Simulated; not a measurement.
# Electronic density of states of Al₂Pt

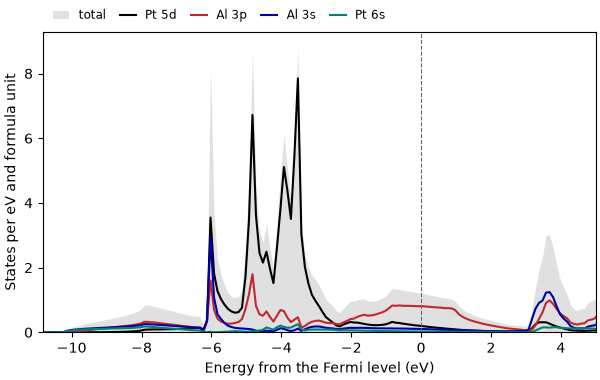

Al₂Pt (space group Fm3̄m, No. 225); a = 5.910 Å. Calculated with the PBE functional (a plane-wave cutoff of 420 eV and 12 × 12 × 12 k-points); the density of states was taken on 16 × 16 × 16 k-points. Zero is the Fermi level. Much of the empty weight without a curve is what the projection leaves unassigned; the run counts them as Pt 6p, though other empty shells have a part in them.

At the Fermi level lie 1.2 states per eV and formula unit, mainly Al 3p (66 %) with Pt 5d (16 %). From the Fermi level filled states run without a break down to −10.2 eV; the lowest 1 eV of this range is a mix of Al 3s (43 %), Pt 6s (35 %) and Al 3p (21 %). The tallest filled peak in the plot stands near −3.5 eV and is mostly Pt 5d (87 %). In the bands from −10.2 to 0 eV the Pt 5d states hold 9.1 electrons per atom, on average at −4.1 eV.

Spin–orbit coupling is left out; with Pt it would split and shift some states.

Measured cost: 3.8 s on 4 threads of AMD EPYC 7B13 (Zen 3), shared host (SCF, bands and DOS, PBE, Al2Pt, 3 atoms, k-mesh 12×12×12, cutoff 420 eV, dense mesh 16×16×16).
